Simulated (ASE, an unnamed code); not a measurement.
# Convergence of a linear-scaling basis for Sc2BC2(110) slab (80 atoms), part 3 of 3

Wanted: errors and times of a linear-scaling basis for Sc2BC2(110) slab (80 atoms). A setting counts as converged where the r.m.s. difference of forces stays under 1 % of the r.m.s. force.

unnamed code; Kohn-Sham DFT, PBE, PAW (set soft_2), plane waves.

The cell: 32 Sc, 16 B and 32 C. Beside vacuum, support functions can miss their usual error bounds without a warning.

So far. Step 8 (Support functions medium, spacing 0.263 Å (grid laid …): Forces differ from the reference by 2.8 meV/Å r.m.s., 0.24 % of their size, well within a tolerance of 1 %; the energy by -1.9 meV/atom. It took 2.8 min and 17 cycles; the reference's time can't be set against it, since the two runs asked for unlike analyses.

## 11. Distances and neighbours

Bonds and neighbours are counted at the geometry of the runs.

Normalised to the volume that the atoms fill. Pair distribution functions g(r), in bins of 0.2 Å:

| r (Å) | total | C-C | C-Sc | C-B | Sc-Sc | Sc-B | B-B |
| --- | --- | --- | --- | --- | --- | --- | --- |
| 1.30 | 0.18 | 0.00 | 0.00 | 1.15 | 0.00 | 0.00 | 0.00 |
| 1.50 | 1.44 | 0.00 | 0.00 | 9.05 | 0.00 | 0.00 | 0.00 |
| 1.70 | 0.04 | 0.00 | 0.00 | 0.27 | 0.00 | 0.00 | 0.00 |
| 1.90 | 0.00 | 0.00 | 0.00 | 0.00 | 0.00 | 0.00 | 0.00 |
| 2.10 | 0.30 | 0.00 | 0.93 | 0.00 | 0.00 | 0.00 | 0.00 |
| 2.30 | 2.27 | 0.00 | 7.09 | 0.00 | 0.00 | 0.00 | 0.00 |
| 2.50 | 0.50 | 0.00 | 1.57 | 0.00 | 0.00 | 0.00 | 0.00 |
| 2.70 | 0.38 | 0.00 | 0.00 | 0.00 | 0.00 | 2.36 | 0.00 |
| 2.90 | 1.35 | 1.08 | 0.00 | 0.00 | 0.00 | 7.33 | 0.00 |
| 3.10 | 0.67 | 0.45 | 0.00 | 0.00 | 3.46 | 0.24 | 0.00 |
| 3.30 | 1.85 | 5.67 | 0.00 | 0.00 | 4.54 | 0.00 | 5.48 |
| 3.50 | 0.37 | 0.85 | 0.00 | 0.92 | 0.31 | 0.06 | 0.73 |
| 3.70 | 0.96 | 0.00 | 0.20 | 4.19 | 0.00 | 1.42 | 0.00 |
| 3.90 | 1.13 | 0.00 | 3.39 | 0.10 | 0.00 | 0.19 | 0.00 |
| 4.10 | 0.39 | 0.00 | 1.21 | 0.00 | 0.00 | 0.00 | 0.00 |
| 4.30 | 0.09 | 0.34 | 0.02 | 0.19 | 0.00 | 0.00 | 0.00 |
| 4.50 | 0.85 | 1.43 | 0.00 | 3.26 | 0.53 | 0.00 | 0.28 |
| 4.70 | 0.83 | 1.43 | 0.00 | 0.57 | 2.56 | 0.00 | 2.59 |
| 4.90 | 0.66 | 0.09 | 0.00 | 2.35 | 0.09 | 1.56 | 0.25 |
| 5.10 | 0.58 | 0.00 | 0.99 | 0.42 | 0.00 | 1.21 | 0.00 |
| 5.30 | 0.93 | 0.00 | 2.83 | 0.00 | 0.00 | 0.15 | 0.00 |
| 5.50 | 0.85 | 0.87 | 0.34 | 0.00 | 0.47 | 3.29 | 0.00 |
| 5.70 | 0.99 | 2.19 | 0.01 | 0.00 | 3.23 | 0.36 | 1.48 |
| 5.90 | 0.90 | 2.16 | 0.07 | 0.00 | 1.55 | 0.98 | 3.18 |
| 6.10 | 0.78 | 0.00 | 1.94 | 0.00 | 0.00 | 0.94 | 0.08 |
| 6.30 | 0.29 | 0.00 | 0.89 | 0.05 | 0.00 | 0.00 | 0.00 |
| 6.50 | 0.53 | 0.05 | 0.39 | 2.35 | 0.08 | 0.00 | 0.14 |
| 6.70 | 0.29 | 0.47 | 0.00 | 0.66 | 0.44 | 0.02 | 0.90 |

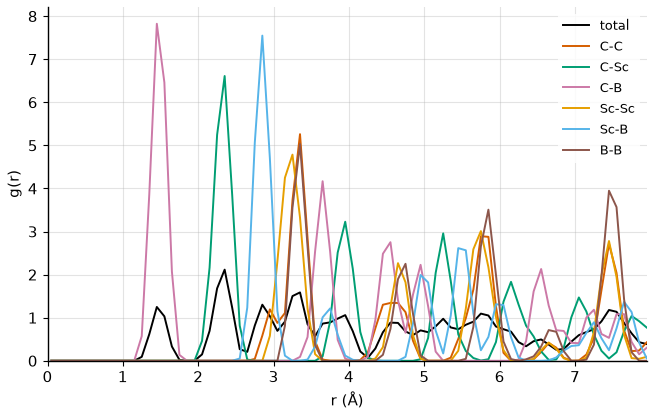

Pair distribution functions, lightly smoothed.

Bonds by pair of elements; cutoffs follow the first minimum of g(r), held within bounds set by covalent radii, and pairs that aren't listed don't count as bonded:

| pair A-B | cutoff (Å) | bonds | mean length (Å) | spread (Å) | shortest (Å) | B about A | A about B |
| --- | --- | --- | --- | --- | --- | --- | --- |
| C-Sc | 2.88 | 144 | 2.33 | 0.082 | 2.13 | 4.5 | 4.5 |
| C-B | 1.95 | 32 | 1.49 | 0.066 | 1.36 | 1 | 2 |
| Sc-B | 3.33 | 112 | 2.85 | 0.07 | 2.65 | 3.5 | 7 |

How many atoms have how many bonded neighbours:

| element | mean | 5 | 6 | 7 | 8 | 9 | 10 |
| --- | --- | --- | --- | --- | --- | --- | --- |
| B | 9 | 0 | 0 | 0 | 8 | 0 | 8 |
| C | 5.5 | 16 | 16 | 0 | 0 | 0 | 0 |
| Sc | 8 | 0 | 0 | 16 | 0 | 16 | 0 |

First main peaks of g(r), for some of the pairs, lie near 2.33 Å (C-Sc), 1.48 Å (C-B), 3.22 Å (Sc-Sc), 2.85 Å (Sc-B) and 3.34 Å (B-B). Counting bonds as in the table, 50 % of B atoms have 8 and as many 10, 50 % of C atoms have 5 and as many 6 and 50 % of Sc atoms have 7 and as many 9 bonded neighbours.

The surroundings of B35, which bears the longest force among the free atoms, nearest first, numbered as they follow in the input and with coordinates relative to it.

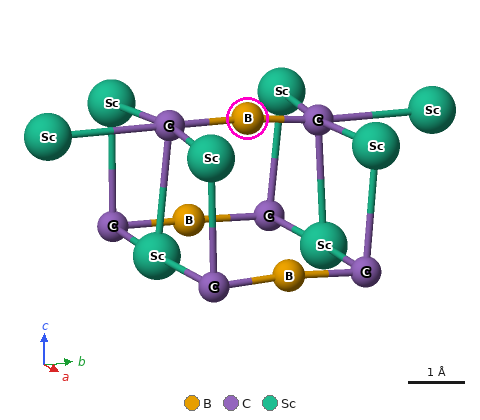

The atoms of the table, within 3.9 Å (arrows a, b, c point along x, y, z); some may hide others; the central atom is ringed.

| atom | x | y | z | distance (Å) | bonds | Löwdin charge (e) | Fx | Fy | Fz (eV/Å) |
| --- | --- | --- | --- | --- | --- | --- | --- | --- | --- |
| B35 | 0.00 | 0.00 | 0.00 | 0.00 | 8 | -0.25 | 0.16 | -4.60 | 0.15 |
| C38 | 0.00 | 1.38 | -0.12 | 1.39 | 5 | -0.76 | 0.32 | 3.21 | 0.32 |
| C37 | 0.06 | -1.55 | -0.01 | 1.55 | 5 | -0.79 | -0.44 | 0.85 | 0.00 |
| Sc73 | -2.28 | 1.61 | -0.10 | 2.80 | 7 | 0.95 | -0.58 | -0.42 | -0.38 |
| Sc33 | 2.37 | 1.53 | -0.10 | 2.82 | 7 | 0.97 | 0.37 | 0.47 | -0.76 |
| Sc74 | -2.35 | -1.68 | -0.11 | 2.89 | 7 | 1.00 | 0.42 | -0.98 | -0.20 |
| Sc23 | 0.00 | 1.54 | -2.45 | 2.89 | 9 | 0.91 | 0.64 | -0.05 | 0.07 |
| Sc34 | 2.41 | -1.71 | -0.10 | 2.95 | 7 | 0.96 | -0.46 | -0.97 | -0.52 |
| Sc24 | -0.02 | -1.71 | -2.43 | 2.97 | 9 | 0.91 | 0.56 | -0.16 | 0.17 |
| B25 | -2.32 | -0.14 | -2.37 | 3.32 | 10 | -0.29 | 0.05 | 2.08 | -0.27 |
| B65 | 2.36 | -0.12 | -2.39 | 3.36 | 10 | -0.26 | 0.10 | 1.04 | -0.37 |
| Sc32 | 0.00 | 3.60 | -0.09 | 3.61 | 7 | 0.95 | 1.24 | -0.46 | -0.34 |
| C28 | -2.30 | 1.43 | -2.39 | 3.61 | 6 | -0.71 | 0.04 | -1.86 | -0.26 |
| C68 | 2.39 | 1.37 | -2.41 | 3.66 | 6 | -0.72 | 0.01 | 0.28 | 0.35 |
| C27 | -2.33 | -1.61 | -2.39 | 3.71 | 6 | -0.70 | 0.02 | 0.34 | 0.03 |
| C67 | 2.34 | -1.58 | -2.50 | 3.77 | 6 | -0.72 | 0.31 | -0.92 | 1.17 |
| Sc31 | -0.05 | -3.87 | -0.08 | 3.87 | 7 | 0.98 | 0.85 | 1.62 | -0.52 |

The column of bonds counts only the pairs C-Sc within 2.88 Å, C-B within 1.95 Å, Sc-B within 3.33 Å; other neighbours, such as metal atoms beside each other in a compound, aren't counted, and periodic images can show an atom twice.

## 12. Outcome

```json
{
 "free energy per atom": "-986.2316 eV/atom",
 "r.m.s. force component": "1.179 eV/Å",
 "potential in mid-vacuum, over the Fermi level": "3.126 eV",
 "wall time of the 7 DFT runs": "16 min"
}
```

Against plane waves at 420 eV, the forces differ by 0.81 meV/Å (0.068 %) with support functions medium. At 80 atoms the fastest of the runs at a preset level, support functions low, takes roughly 1.8 times the time of plane waves (whose run also made extra analyses, so the like-for-like ratio is larger), in 16 SCF cycles against 13. Differences between support functions and plane waves include what basis error the plane-wave run still has. As the typed spacing goes from 0.263 to 0.411 Å, the force difference goes from 2.8 to 378 meV/Å, and the time from 2.8 min to 2 min.

6 levels are partly filled, by over 2 % (on the run's k-points): no clear gap opens at this level. Levels of broken or missing bonds inside a gap of the host would look the same. The potential stands 3.14 eV above the Fermi level over the upper face and 3.11 eV under the lower one, a reading of the work function, with no dipole correction. Counting bonds as in the table, 50 % of B atoms have 8 and as many 10, 50 % of C atoms have 5 and as many 6 and 50 % of Sc atoms have 7 and as many 9 bonded neighbours.

**Limits.** The geometry was built by rule, was displaced at random and isn't relaxed at this level: its force components are 1.2 eV/Å r.m.s. The published positions, changed by the recipe (random displacements or longer bonds to H), lie far from the minimum at this level of theory.

Measured cost of this study's runs, whether or not they are used above (Sc2BC2, 80 atoms), on shared hosts:

| program | run | level | k-mesh | cutoff | hardware | runs | wall time |
| --- | --- | --- | --- | --- | --- | --- | --- |
| ASE | building the cell | – | – | – | 1 thread of Intel Xeon at 2.80GHz (Skylake/Cascade Lake) | 1 | 1.6 s |
| unnamed code | SCF and DOS | PBE | 2×1×1 | 420 eV | 4 threads of Arm Neoverse V2 | 1 | 88 s |
| unnamed code | SCF | PBE, medium-accuracy support functions | 2×1×1 | 420 eV | 4 threads of Arm Neoverse V2 | 2 | 2.8 to 2.9 min each |
| unnamed code | SCF | PBE, low-accuracy support functions | 2×1×1 | 420 eV | 4 threads of Arm Neoverse V2 | 1 | 2.6 min |
| unnamed code | SCF (altered settings) | PBE, medium-accuracy support functions | 2×1×1 | 420 eV | 4 threads of Arm Neoverse V2 | 3 | 2 to 2.3 min each |

[Logs are printed without paths, hosts, clocks, repeated set-up lines and the standing remarks that a program may print on its own settings, such as how far it seeks lower states.]

[Hosts, paths, dates, database ids (printed as entryN), source tags and the programs' standing remarks are cut or masked in the printed files.]
